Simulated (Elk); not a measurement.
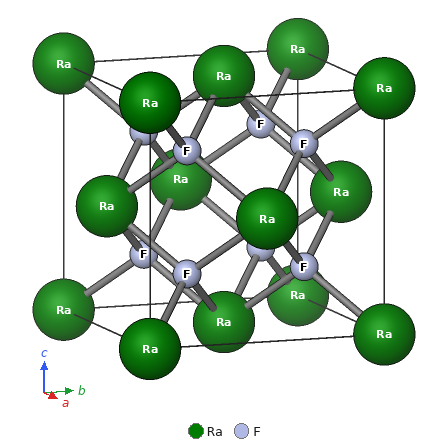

System: RaF₂, space group Fm-3m (No. 225). The picture shows the conventional cell.

Starting cell:
```cif
data_structure
_symmetry_space_group_name_H-M 'P 1'
_symmetry_Int_Tables_number 1
_cell_length_a 4.5029
_cell_length_b 4.5029
_cell_length_c 4.5029
_cell_angle_alpha 60.000
_cell_angle_beta 60.000
_cell_angle_gamma 60.000
_cell_volume 64.56
loop_
_atom_site_label
_atom_site_type_symbol
_atom_site_fract_x
_atom_site_fract_y
_atom_site_fract_z
_atom_site_occupancy
Ra1 Ra 0.00000 0.00000 0.00000 1
F1 F 0.75000 0.75000 0.75000 1
F2 F 0.25000 0.25000 0.25000 1
```

Calculation (Elk 11.2.3 (patched build)): all-electron LAPW DFT, no spin polarisation; energies at scaled volumes of the given cell, shape and fractions fixed, counted from the fit's minimum, third-order Birch-Murnaghan fit. Level: PBE.

- k mesh: 7×7×7
- occupations: Fermi–Dirac
- smearing width: 0.05 eV
- potentials: APW+lo with extra local orbitals
- program settings: rgkmax 8

What does the calculation give for the energy against volume? The volume takes the values 20.66, 21.09, 21.52, 21.95, 22.38, 22.81 Å³/atom.

A third-order Birch–Murnaghan fit gives V0 = 22.22 Å³/atom, B0 = 52.7 GPa and B′ = 3.3. The energy is 20.07 meV/atom at volume 20.66 Å³/atom and 2.49 meV/atom at 22.81 Å³/atom; the lowest computed point is at volume 22.38 Å³/atom (0.07 meV/atom).

| volume (Å³/atom) | energy (meV/atom) |
| --- | --- |
| 20.66 | 20.07 |
| 21.09 | 10.34 |
| 21.52 | 3.63 |
| 21.95 | 0.77 |
| 22.38 | 0.07 |
| 22.81 | 2.49 |

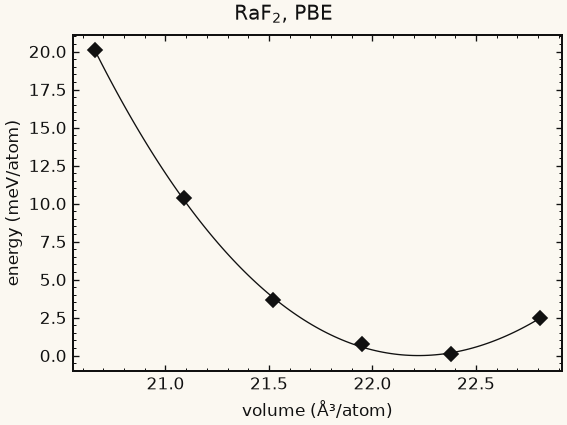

Limits of the calculation: basis light for moduli; spin-orbit coupling left out, heavy elements.

The PBE equation of state behind this (3 atoms in its input) took 4.2 min of wall time on 4 threads of Arm Neoverse N1. Launch command: `OMP_NUM_THREADS=4 elk`. The host was shared with other jobs, which can slow a run.
